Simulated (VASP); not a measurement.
# Where the states of YF₃ lie

YF₃, orthorhombic, space group Pnma (No. 62), with a = 6.358 Å, b = 6.863 Å and c = 4.393 Å. An r²SCAN calculation by VASP (a plane-wave cutoff of 520 eV and 8 × 7 × 11 k-points). Zero is the top of the valence band.

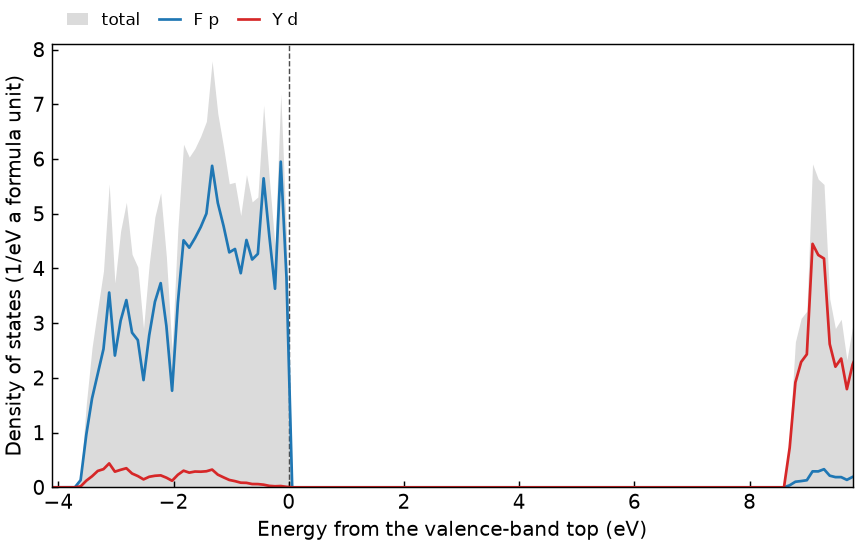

On the mesh of the run the filled and the empty states are 8.65 eV apart. From about −3.6 eV up to zero the filled states follow one another without a break and hold 18 electrons a formula unit; taken together they are mostly F p (about 75 %). The run's other 14 electrons a formula unit lie deeper. In the first eV above the gap the states are mostly Y d (about 75 %). Gaps from r²SCAN tend to fall short of measured ones. The curves by orbital and the shares of the total count only what lies inside spheres round the atoms; the rest lies between them.

Run time: 34 min on 2 MPI ranks of Intel Xeon 6975P-C (Granite Rapids), shared host (VASP, SCF and DOS, r2SCAN, YF3, 16 atoms, k-mesh 8×7×11, cutoff 520 eV).
